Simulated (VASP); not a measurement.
# Which magnetic order does Ba2FeMoO6 take?

Is Ba2FeMoO6 a ferromagnet or an antiferromagnet at this level? The start is a cell from a database of measured crystal structures.

Main program and level: VASP 6.6.1; PBE, DFT+U (Fe d 4.5 eV, Mo d 2 eV), spin-polarised, from parallel moments; plane waves and PAW (Ba_sv, Fe, Mo_sv, O), in the first sound run; inputs show where later runs differ.

### 1. The structure

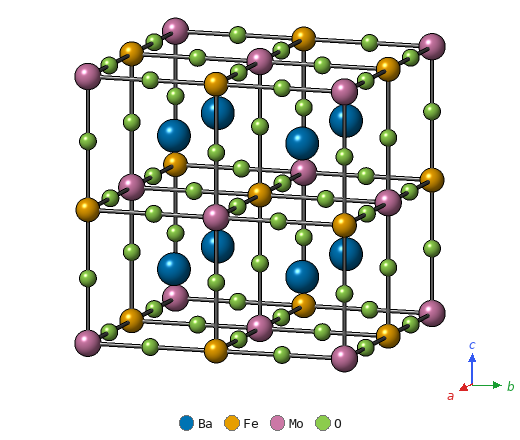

The cell as given, slightly off an axis (barium blue, iron orange, molybdenum pink, oxygen green). This picture shows the conventional cell, with its axes. Some periodic images of atoms are drawn too.

As a file:

```
Ba Fe Mo O
1.0
     0.00000    4.03450    4.03450
     4.03450    0.00000    4.03450
     4.03450    4.03450    0.00000
Ba Fe Mo O
2 1 1 6
Direct
  0.25000 0.25000 0.25000
  0.75000 0.75000 0.75000
  0.50000 0.50000 0.50000
  0.00000 0.00000 0.00000
  0.75680 0.24320 0.24320
  0.24320 0.75680 0.24320
  0.24320 0.75680 0.75680
  0.75680 0.24320 0.75680
  0.24320 0.24320 0.75680
  0.75680 0.75680 0.24320
```

### 2. Magnetic order, 10 atoms, start order ferro

Each run starts from other signs of the moments at the same geometry and cutoff; gentle mixing helps it keep them. Any wave vector in a name is a fraction of the reciprocal vectors of the first cell as typed.

The input, INCAR:

```
SYSTEM = Ba2FeMoO6
PREC = Normal
ENCUT = 480
EDIFF = 1E-06
NELM = 150
ISMEAR = -1
SIGMA = 0.05
LREAL = .FALSE.
ALGO = Normal
GGA = PE
NBANDS = 49
ISPIN = 2
MAGMOM = 0 0 4 2 0 0 0 0 0 0
LDAU = .TRUE.
LDAUTYPE = 2
LDAUL = -1 2 2 -1
LDAUU = 0 4.5 2 0
LDAUJ = 0 0 0 0
LDAUPRINT = 1
LASPH = .TRUE.
LMAXMIX = 4
LORBIT = 11
LWAVE = .FALSE.
LCHARG = .TRUE.
KPAR = 4
AMIX = 0.2
BMIX = 1E-04
AMIX_MAG = 0.8
BMIX_MAG = 1E-04
```

The input, POSCAR:

```
Ba2FeMoO6
1.0
    0.0000000000      4.0345000000      4.0345000000
    4.0345000000      0.0000000000      4.0345000000
    4.0345000000      4.0345000000      0.0000000000
Ba Fe Mo O
2 1 1 6
Direct
    0.2500000000      0.2500000000      0.2500000000
    0.7500000000      0.7500000000      0.7500000000
    0.5000000000      0.5000000000      0.5000000000
    0.0000000000      0.0000000000      0.0000000000
    0.7568000000      0.2432000000      0.2432000000
    0.2432000000      0.7568000000      0.2432000000
    0.2432000000      0.7568000000      0.7568000000
    0.7568000000      0.2432000000      0.7568000000
    0.2432000000      0.2432000000      0.7568000000
    0.7568000000      0.7568000000      0.2432000000
```

The input, KPOINTS:

```
Automatic mesh
0
Gamma
8 8 8
0 0 0
```

The projector-augmented-wave data sets are Ba_sv, Fe, Mo_sv and O (PBE family, release 64).

On the command line:

```sh
> mpirun -np 4 vasp_std
```

Output:

```text
[banner, memory and clock lines left out]
running    4 mpi-ranks, on    1 nodes
 distrk:  each k-point on    1 cores,    4 groups
 distr:  one band on    1 cores,    1 groups

 POSCAR found type information on POSCAR BaFeMoO
 POSCAR found :  4 types and      10 ions
 LDA part: xc-table for (Slater+PW92), standard interpolation
 POSCAR, INCAR and KPOINTS ok, starting setup
 FFT: planning ... GRIDC
 FFT: planning ... GRID_SOFT
 FFT: planning ... GRID
 WAVECAR not read
 entering main loop
       N       E                     dE             d eps       ncg     rms          rms(c)
DAV:   1     0.795945335238E+03    0.79595E+03   -0.37509E+04  5684   0.153E+03
DAV:   2    -0.829856239009E+01   -0.80424E+03   -0.76275E+03  6683   0.415E+02
DAV:   3    -0.857468358340E+02   -0.77448E+02   -0.76336E+02  6935   0.144E+02
DAV:   4    -0.888333433107E+02   -0.30865E+01   -0.30564E+01  8544   0.267E+01
DAV:   5    -0.889199573125E+02   -0.86614E-01   -0.86466E-01  7651   0.376E+00    0.554E+01
DAV:   6    -0.723053046278E+02    0.16615E+02   -0.38433E+01  8093   0.426E+01    0.357E+01
DAV:   7    -0.714112325627E+02    0.89407E+00   -0.17680E+01  8448   0.407E+01    0.285E+01
DAV:   8    -0.710662908771E+02    0.34494E+00   -0.37087E+00  8507   0.223E+01    0.175E+01
DAV:   9    -0.711497366418E+02   -0.83446E-01   -0.64866E-01  6612   0.394E+00    0.121E+01
DAV:  10    -0.711942109443E+02   -0.44474E-01   -0.83684E-01  8059   0.110E+01    0.476E+00
DAV:  11    -0.711402647160E+02    0.53946E-01   -0.27317E-01  7940   0.566E+00    0.185E+00
DAV:  12    -0.711587806908E+02   -0.18516E-01   -0.18849E-02  7526   0.726E-01    0.110E+00
DAV:  13    -0.711751327249E+02   -0.16352E-01   -0.20562E-02  7339   0.978E-01    0.463E-01
DAV:  14    -0.711748150893E+02    0.31764E-03   -0.57086E-03  8238   0.845E-01    0.184E-01
DAV:  15    -0.711750209488E+02   -0.20586E-03   -0.97627E-04  8228   0.260E-01    0.133E-01
DAV:  16    -0.711750618853E+02   -0.40937E-04   -0.40179E-04  8327   0.244E-01    0.551E-02
DAV:  17    -0.711750862924E+02   -0.24407E-04   -0.50718E-05  7363   0.480E-02    0.306E-02
DAV:  18    -0.711750883661E+02   -0.20737E-05   -0.20316E-05  8141   0.373E-02    0.101E-02
DAV:  19    -0.711750892260E+02   -0.85994E-06   -0.89402E-06  7741   0.263E-02
   1 F= -.71175089E+02 E0= -.71169739E+02  d E =-.107007E-01  mag=     4.0002
```

Run time: 68 s. Hardware: 4 MPI ranks of Intel Xeon Platinum 8375C at 2.90GHz (Ice Lake), shared host; peak memory 1.5 GiB; 4.5 min of CPU time.

Lines that name or quote the potential files are left out of all logs, and their timing lines are given in words.

OUTCAR, selected parts (step 2):

```text
ion  position               nearest neighbor table
   1  0.250  0.250  0.250-   5 2.85   8 2.85  10 2.85   6 2.85   7 2.85  10 2.85   7 2.85   8 2.85
                             9 2.85   5 2.85   6 2.85   9 2.85   4 3.49   4 3.49   4 3.49   3 3.49
   2  0.750  0.750  0.750-   7 2.85   8 2.85  10 2.85   5 2.85   6 2.85  10 2.85   5 2.85   8 2.85
                             9 2.85   6 2.85   7 2.85   9 2.85   3 3.49   3 3.49   4 3.49   3 3.49
   3  0.500  0.500  0.500-   5 2.07   6 2.07   7 2.07   8 2.07   9 2.07  10 2.07   1 3.49   1 3.49
                             1 3.49   2 3.49   2 3.49   2 3.49   2 3.49   1 3.49
   4  0.000  0.000  0.000-   5 1.96   6 1.96   7 1.96   8 1.96   9 1.96  10 1.96   2 3.49   2 3.49
                             2 3.49   1 3.49   1 3.49   1 3.49   2 3.49   1 3.49
   5  0.757  0.243  0.243-   4 1.96   3 2.07   1 2.85   2 2.85   2 2.85   1 2.85
   6  0.243  0.757  0.243-   4 1.96   3 2.07   1 2.85   2 2.85   2 2.85   1 2.85
   7  0.243  0.757  0.757-   4 1.96   3 2.07   2 2.85   2 2.85   1 2.85   1 2.85
   8  0.757  0.243  0.757-   4 1.96   3 2.07   2 2.85   2 2.85   1 2.85   1 2.85
   9  0.243  0.243  0.757-   4 1.96   3 2.07   1 2.85   2 2.85   2 2.85   1 2.85
  10  0.757  0.757  0.243-   4 1.96   3 2.07   2 2.85   2 2.85   1 2.85   1 2.85

  LATTYP: Found a face centered cubic cell.
 ALAT       =     8.0690000000

 Subroutine GETGRP returns: Found 48 space group operations
 (whereof 48 operations were pure point group operations)

The static configuration has the point symmetry O_h .

 Found     29 irreducible k-points:

   k-points           NKPTS =     29   k-points in BZ     NKDIM =     29   number of bands    NBANDS=     49

   dimension x,y,z NGX =    32 NGY =   32 NGZ =   32
   dimension x,y,z NGXF=    64 NGYF=   64 NGZF=   64

   ENCUT  =  480.0 eV  35.28 Ry    5.94 a.u.  10.19 10.19 10.19*2*pi/ulx,y,z

   NELECT =      78.0000    total number of electrons

 k-points in reciprocal lattice and weights: Automatic mesh
   0.00000000  0.00000000  0.00000000       0.002
   0.12500000  0.00000000  0.00000000       0.016
   0.25000000  0.00000000  0.00000000       0.016
   0.37500000  0.00000000  0.00000000       0.016
   0.50000000  0.00000000  0.00000000       0.008
   0.12500000  0.12500000  0.00000000       0.012
   0.25000000  0.12500000  0.00000000       0.047
   0.37500000  0.12500000  0.00000000       0.047
   0.50000000  0.12500000  0.00000000       0.047
[...]
-0.37500000  0.50000000  0.12500000       0.023
  -0.25000000  0.50000000  0.25000000       0.012

atom =   3  type =  2  l = 2

 onsite density matrix

spin component  1

  0.9733 -0.0000 -0.0000  0.0000 -0.0000
 -0.0000  0.9733 -0.0000 -0.0000 -0.0000
 -0.0000 -0.0000  1.0354 -0.0000 -0.0000
  0.0000 -0.0000 -0.0000  0.9733 -0.0000
 -0.0000 -0.0000 -0.0000 -0.0000  1.0354

spin component  2

  0.1888  0.0000  0.0000 -0.0000  0.0000
  0.0000  0.1888  0.0000  0.0000  0.0000
  0.0000  0.0000  0.1728 -0.0000  0.0000
 -0.0000  0.0000 -0.0000  0.1888  0.0000
  0.0000  0.0000  0.0000  0.0000  0.1728

 occupancies and eigenvectors

  o =  0.1728  v =  0.0000  0.0000  0.0000  0.0000  0.0000  0.0000  0.0000 -0.0307  0.0000  0.9995      0.0000  0.0000  0.0000  0.0000  0.0000  0.0000  0.0000  0.0000  0.0000  0.0000
  o =  0.1728  v =  0.0000  0.0000  0.0000  0.0000  0.0000  0.0000 -0.0000 -0.9995 -0.0000 -0.0307      0.0000  0.0000  0.0000  0.0000  0.0000  0.0000  0.0000  0.0000  0.0000  0.0000
  o =  0.1888  v =  0.0000  0.0000  0.0000  0.0000  0.0000  0.0000 -0.0392 -0.0000  0.9992 -0.0000      0.0000  0.0000  0.0000  0.0000  0.0000  0.0000  0.0000  0.0000  0.0000  0.0000
  o =  0.1888  v =  0.0000  0.0000  0.0000  0.0000  0.0000  0.0000  0.9992 -0.0000  0.0392 -0.0000      0.0000  0.0000  0.0000  0.0000  0.0000  0.0000  0.0000  0.0000  0.0000  0.0000
  o =  0.1888  v =  0.0000  0.0000  0.0000  0.0000  0.0000  1.0000  0.0000  0.0000  0.0000  0.0000      0.0000  0.0000  0.0000  0.0000  0.0000  0.0000  0.0000  0.0000  0.0000  0.0000
  o =  0.9733  v =  1.0000  0.0000  0.0000  0.0000  0.0000  0.0000  0.0000  0.0000  0.0000  0.0000      0.0000  0.0000  0.0000  0.0000  0.0000  0.0000  0.0000  0.0000  0.0000  0.0000
  o =  0.9733  v =  0.0000 -0.9504 -0.0000  0.3111 -0.0000  0.0000  0.0000  0.0000  0.0000  0.0000      0.0000  0.0000  0.0000  0.0000  0.0000  0.0000  0.0000  0.0000  0.0000  0.0000
  o =  0.9733  v =  0.0000 -0.3111 -0.0000 -0.9504 -0.0000  0.0000  0.0000  0.0000  0.0000  0.0000      0.0000  0.0000  0.0000  0.0000  0.0000  0.0000  0.0000  0.0000  0.0000  0.0000
  o =  1.0354  v =  0.0000  0.0000  0.0266  0.0000 -0.9996  0.0000  0.0000  0.0000  0.0000  0.0000      0.0000  0.0000  0.0000  0.0000  0.0000  0.0000  0.0000  0.0000  0.0000  0.0000
  o =  1.0354  v =  0.0000  0.0000 -0.9996  0.0000 -0.0266  0.0000  0.0000  0.0000  0.0000  0.0000      0.0000  0.0000  0.0000  0.0000  0.0000  0.0000  0.0000  0.0000  0.0000  0.0000

atom =   4  type =  3  l = 2

 onsite density matrix

spin component  1

  0.2363  0.0000 -0.0000 -0.0000 -0.0000
  0.0000  0.2363 -0.0000 -0.0000 -0.0000
 -0.0000 -0.0000  0.4172  0.0000  0.0000
 -0.0000 -0.0000  0.0000  0.2363  0.0000
 -0.0000 -0.0000  0.0000  0.0000  0.4172

spin component  2

  0.4146 -0.0000 -0.0000  0.0000  0.0000
 -0.0000  0.4146  0.0000  0.0000  0.0000
 -0.0000  0.0000  0.4050  0.0000  0.0000
  0.0000  0.0000  0.0000  0.4146 -0.0000
  0.0000  0.0000  0.0000 -0.0000  0.4050

 occupancies and eigenvectors

  o =  0.2363  v =  0.0000  0.9625  0.0000 -0.2713  0.0000  0.0000  0.0000  0.0000  0.0000  0.0000      0.0000  0.0000  0.0000  0.0000  0.0000  0.0000  0.0000  0.0000  0.0000  0.0000
  o =  0.2363  v =  0.0000 -0.2713  0.0000 -0.9625 -0.0000  0.0000  0.0000  0.0000  0.0000  0.0000      0.0000  0.0000  0.0000  0.0000  0.0000  0.0000  0.0000  0.0000  0.0000  0.0000
  o =  0.2363  v =  1.0000  0.0000  0.0000  0.0000  0.0000  0.0000  0.0000  0.0000  0.0000  0.0000      0.0000  0.0000  0.0000  0.0000  0.0000  0.0000  0.0000  0.0000  0.0000  0.0000
  o =  0.4050  v =  0.0000  0.0000  0.0000  0.0000  0.0000  0.0000 -0.0000  0.1299  0.0000  0.9915      0.0000  0.0000  0.0000  0.0000  0.0000  0.0000  0.0000  0.0000  0.0000  0.0000
  o =  0.4050  v =  0.0000  0.0000  0.0000  0.0000  0.0000  0.0000  0.0000  0.9915 -0.0000 -0.1299      0.0000  0.0000  0.0000  0.0000  0.0000  0.0000  0.0000  0.0000  0.0000  0.0000
  o =  0.4146  v =  0.0000  0.0000  0.0000  0.0000  0.0000  0.0000 -0.8708  0.0000  0.4916 -0.0000      0.0000  0.0000  0.0000  0.0000  0.0000  0.0000  0.0000  0.0000  0.0000  0.0000
  o =  0.4146  v =  0.0000  0.0000  0.0000  0.0000  0.0000  0.0000 -0.4916 -0.0000 -0.8708  0.0000      0.0000  0.0000  0.0000  0.0000  0.0000  0.0000  0.0000  0.0000  0.0000  0.0000
  o =  0.4146  v =  0.0000  0.0000  0.0000  0.0000  0.0000  1.0000  0.0000  0.0000  0.0000  0.0000      0.0000  0.0000  0.0000  0.0000  0.0000  0.0000  0.0000  0.0000  0.0000  0.0000
  o =  0.4172  v =  0.0000  0.0000  0.0083 -0.0000 -1.0000  0.0000  0.0000  0.0000  0.0000  0.0000      0.0000  0.0000  0.0000  0.0000  0.0000  0.0000  0.0000  0.0000  0.0000  0.0000
  o =  0.4172  v =  0.0000 -0.0000  1.0000  0.0000  0.0083  0.0000  0.0000  0.0000  0.0000  0.0000      0.0000  0.0000  0.0000  0.0000  0.0000  0.0000  0.0000  0.0000  0.0000  0.0000

 average (electrostatic) potential at core
       1 -33.3105       2 -33.3105       3 -46.3387       4 -78.7302       5 -70.0669
       6 -70.0669       7 -70.0669       8 -70.0669       9 -70.0669      10 -70.0669

 E-fermi :   5.6384

 spin component 1
 k-point     1 :       0.0000    0.0000    0.0000
  band No.  band energies     occupation
    ...
     37       3.0569      1.00000
     38       3.0569      1.00000
     39       3.3676      1.00000
     40       3.3676      1.00000
     41       3.3676      1.00000
     42       6.5482      0.00000
     43       6.5482      0.00000
     44       6.5482      0.00000
     45       8.5030      0.00000
     46       8.5030      0.00000
    ...

 k-point     2 :       0.1250    0.0000    0.0000
  band No.  band energies     occupation
    ...
     37       3.1046      1.00000
     38       3.1047      1.00000
     39       3.2837      1.00000
     40       3.2837      1.00000
     41       3.3238      1.00000
     42       6.5615      0.00000
     43       6.5835      0.00000
     44       6.5835      0.00000
     45       8.7224      0.00000
     46       8.7224      0.00000
    ...

 k-point     3 :       0.2500    0.0000    0.0000
  band No.  band energies     occupation
    ...
     37       3.0089      1.00000
     38       3.0089      1.00000
     39       3.2027      1.00000
     40       3.3314      1.00000
     41       3.3314      1.00000
     42       6.5914      0.00000
     43       6.6412      0.00000
     44       6.6412      0.00000
     45       9.3078      0.00000
     46       9.3078      0.00000
    ...

 k-point     4 :       0.3750    0.0000    0.0000
  band No.  band energies     occupation
    ...
     37       2.7949      1.00000
     38       2.7949      1.00000
     39       3.0361      1.00000
     40       3.5375      1.00000
     41       3.5375      1.00000
     42       6.6185      0.00000
     43       6.6735      0.00000
     44       6.6735      0.00000
     45      10.0661      0.00000
     46      10.0661      0.00000
    ...

 k-point     5 :       0.5000    0.0000    0.0000
  band No.  band energies     occupation
    ...
     37       2.6999      1.00000
     38       2.6999      1.00000
     39       2.9199      1.00000
     40       3.6323      1.00000
     41       3.6323      1.00000
     42       6.6290      0.00000
     43       6.6813      0.00000
     44       6.6813      0.00000
     45      10.3398      0.00000
     46      10.3398      0.00000
    ...

 k-point     6 :       0.1250    0.1250    0.0000
  band No.  band energies     occupation
    ...
     37       2.9783      1.00000
     38       3.0734      1.00000
     39       3.2348      1.00000
     40       3.2348      1.00000
     41       3.3549      1.00000
     42       6.5117      0.00000
     43       6.6295      0.00000
     44       6.6295      0.00000
     45       8.7797      0.00000
     46       8.8013      0.00000
    ...

  Total        3.6154335      3.6154335      3.6154335      0.0000000      0.0000000      0.0000000
  in kB       44.1033735     44.1033735     44.1033735      0.0000000      0.0000000      0.0000000
  external PRESSURE =      44.1033735 kB  Pullay stress =       0.0000000 kB

  energy-cutoff  :      480.00
  volume of cell :      131.34
      direct lattice vectors                 reciprocal lattice vectors
     0.000000000  4.034500000  4.034500000    -0.123931094  0.123931094  0.123931094
     4.034500000  0.000000000  4.034500000     0.123931094 -0.123931094  0.123931094
     4.034500000  4.034500000  0.000000000     0.123931094  0.123931094 -0.123931094

 POSITION                                       TOTAL-FORCE (eV/Angst)
 -----------------------------------------------------------------------------------
      2.01725      2.01725      2.01725        -0.000000     -0.000000      0.000000
      6.05175      6.05175      6.05175         0.000000     -0.000000      0.000000
      4.03450      4.03450      4.03450        -0.000000     -0.000000      0.000000
      0.00000      0.00000      0.00000        -0.000000     -0.000000      0.000000
      1.96238      4.03450      4.03450         0.114721     -0.000000      0.000000
      4.03450      1.96238      4.03450        -0.000000      0.114721      0.000000
      6.10662      4.03450      4.03450        -0.114721     -0.000000      0.000000
      4.03450      6.10662      4.03450        -0.000000     -0.114721      0.000000
      4.03450      4.03450      1.96238        -0.000000     -0.000000      0.114721
      4.03450      4.03450      6.10662        -0.000000     -0.000000     -0.114721
 -----------------------------------------------------------------------------------
    total drift:                               -0.000000     -0.000000     -0.000000

  FREE ENERGIE OF THE ION-ELECTRON SYSTEM (eV)
  ---------------------------------------------------
  free  energy   TOTEN  =       -71.1750892260 eV

  energy  without entropy=      -71.1643885461  energy(sigma->0) =      -71.16973889

 total charge
# of ion       s       p       d       tot
------------------------------------------
    1        2.005   5.646   0.312   7.963
    2        2.005   5.646   0.312   7.963
    3        0.327   0.456   5.879   6.661
    4        2.367   6.346   3.539  12.252
    5        1.568   3.465   0.000   5.033
    6        1.568   3.465   0.000   5.033
    7        1.568   3.465   0.000   5.033
    8        1.568   3.465   0.000   5.033
    9        1.568   3.465   0.000   5.033
   10        1.568   3.465   0.000   5.033
--------------------------------------------------
tot         16.111  38.886  10.041  65.038

 magnetization (x)
# of ion       s       p       d       tot
------------------------------------------
    1       -0.000   0.000  -0.006  -0.007
    2       -0.000   0.000  -0.006  -0.007
    3        0.018   0.021   4.074   4.113
    4        0.002   0.003  -0.508  -0.502
    5        0.006   0.068   0.000   0.074
    6        0.006   0.068   0.000   0.074
    7        0.006   0.068   0.000   0.074
    8        0.006   0.068   0.000   0.074
    9        0.006   0.068   0.000   0.074
   10        0.006   0.068   0.000   0.074
--------------------------------------------------
tot          0.054   0.432   3.553   4.039

[... 6 further parts left out ...]
```

The magnetic state follows from one typed start and may not be the lowest. Harder data sets than Ba_sv exist (the GW ones), and pressures, volumes and forces can shift noticeably with them.

Numbers from this step:

| Property | Result |
| --- | --- |
| electronic cycles | 19 |
| electrons | 78 |
| free energy (TOTEN) | -71.1751 eV |
| energy at zero smearing | -71.1697 eV |
| Fermi energy | 5.638 eV |
| moment of the cell, from the last line of the log | 4 μB |
| metallic | yes |

Spin moment in the PAW sphere by atom:

```
atom  spin moment in the PAW sphere (μB)
 Ba1                               -0.01
 Ba2                               -0.01
 Fe3                                4.11
 Mo4                               -0.50
  O5                                0.07
  O6                                0.07
  O7                                0.07
  O8                                0.07
  O9                                0.07
 O10                                0.07
```

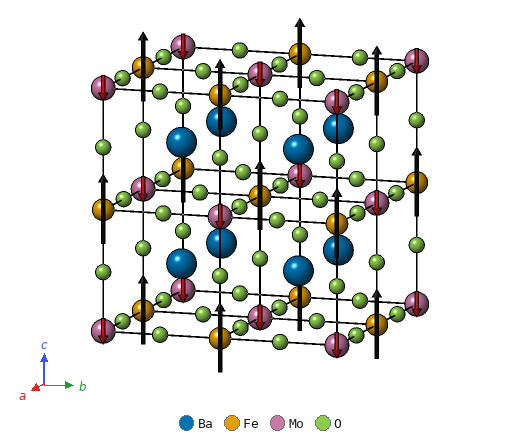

Spin moment in the PAW sphere as arrows, the longest 4.11 μB. Up and down stand for the sign. Arrows give size and sign along the axis of quantisation, drawn up and down the page. Each arrow also spans its atom, so small moments look longer than they are. The two directions have two colours. Some periodic images of atoms are drawn too.

Force by atom:

```
atom  x (eV/Å)  y (eV/Å)  z (eV/Å)   size
 Ba1     0.000     0.000     0.000  0.000
 Ba2     0.000     0.000     0.000  0.000
 Fe3     0.000     0.000     0.000  0.000
 Mo4     0.000     0.000     0.000  0.000
  O5     0.115     0.000     0.000  0.115
  O6     0.000     0.115     0.000  0.115
  O7    -0.115     0.000     0.000  0.115
  O8     0.000    -0.115     0.000  0.115
  O9     0.000     0.000     0.115  0.115
 O10     0.000     0.000    -0.115  0.115
```

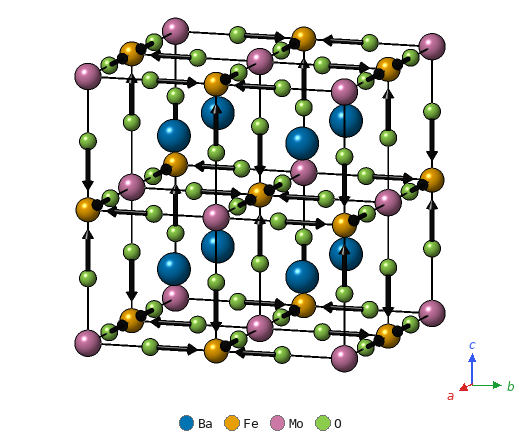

Force as arrows, the longest 0.115 eV/Å. Some periodic images of atoms are drawn too.

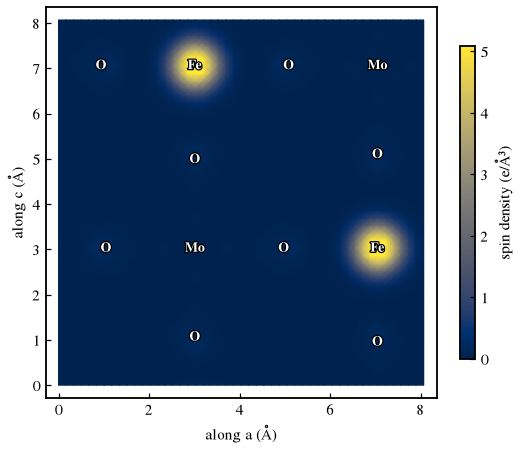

Spin density in the ac plane of the conventional cell at fractional y = 0.000, with atoms of Fe and Mo and O within 0.2 Å of it. The map starts off the cell's origin, so that atoms lie inside it.

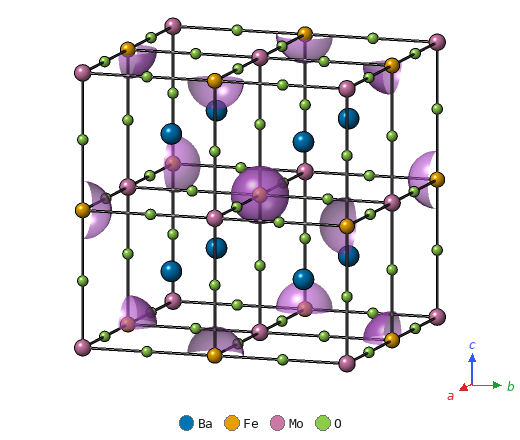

Surface of spin density = 0.28 e/Å³, which holds about 70 % of the integral of its size.

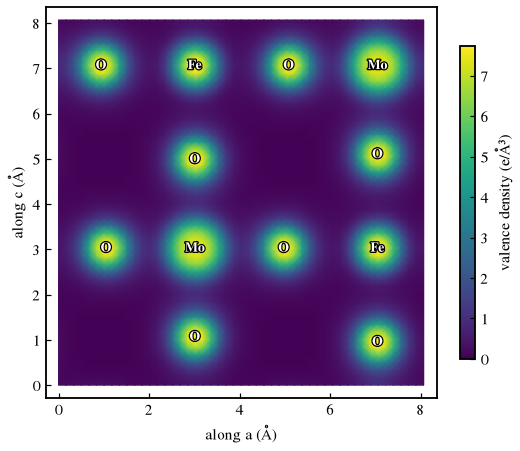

Valence density in the ac plane of the conventional cell at fractional y = 0.000, with atoms of Fe and Mo and O within 0.2 Å of it. It is the smooth field of the valence electrons, not physical close to the nuclei. The map starts off the cell's origin, so that atoms lie inside it.

The largest moment at the end is 4.11 μB, and the moments of the cell sum to 4.00 μB.

(Part 1 of 3 ends here.)

[Lines on the potential files, build, host, timing and source positions are cut from VASP's logs without a mark.]

[Logs are printed without paths, hosts, clocks, repeated set-up lines and the standing remarks that a program may print on its own settings, such as how far it seeks lower states.]

[Hosts, paths, dates, database ids (printed as entryN), source tags and the programs' standing remarks are cut or masked in the printed files.]

[Runs that stopped without an error message from VASP are left out.]

[In band tables of VASP the shares of atoms and orbitals are scaled to a sum of 1 inside the atoms' spheres.]
